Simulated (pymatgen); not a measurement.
# KCNO: X-ray and neutron lines compared

KCNO (space group Ima2, No. 46), with a = 7.157 Å, b = 6.146 Å and c = 6.176 Å (computed by DFT). The two patterns below are simulations from the same structure, for Cu Kα radiation (1.5418 Å) and neutrons of 2.0775 Å (without magnetic scattering). The axis d doesn’t depend on the wavelength, so lines of the same planes stand at the same place.

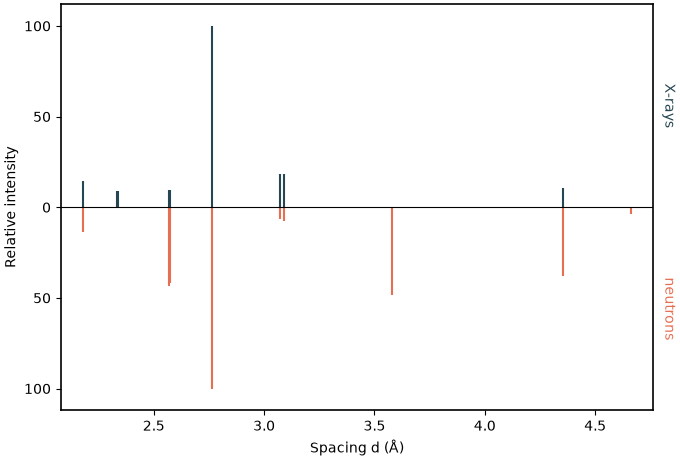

(211), at d = 2.765 Å, is the strongest line with both in the range shown. (121) goes from 10 % with X-rays to 44 % with neutrons. X-rays scatter from electrons, so K with 19 of them outweighs C with 6, and the atoms' scattering falls off towards small d. Neutrons scatter from nuclei, without such a fall-off, and with scattering lengths that have nothing to do with the number of electrons: 3.7 fm for K, 5.8 fm for O, 9.4 fm for N and 6.6 fm for C. The X-ray pattern was computed with B factors of 1.0 to 1.9 Å², the neutron pattern with the atoms at rest. Both patterns are scaled to their strongest line in the range shown; lines under about 2 % are missing. Whether KCNO takes this structure at room conditions isn't tested here.

Run times and hardware (pymatgen, KCNO), all on 1 thread of Arm Neoverse V2, shared host:

| run | wall time |
| --- | --- |
| X-ray powder pattern | 1.2 s |
| neutron powder pattern | 1.2 s |
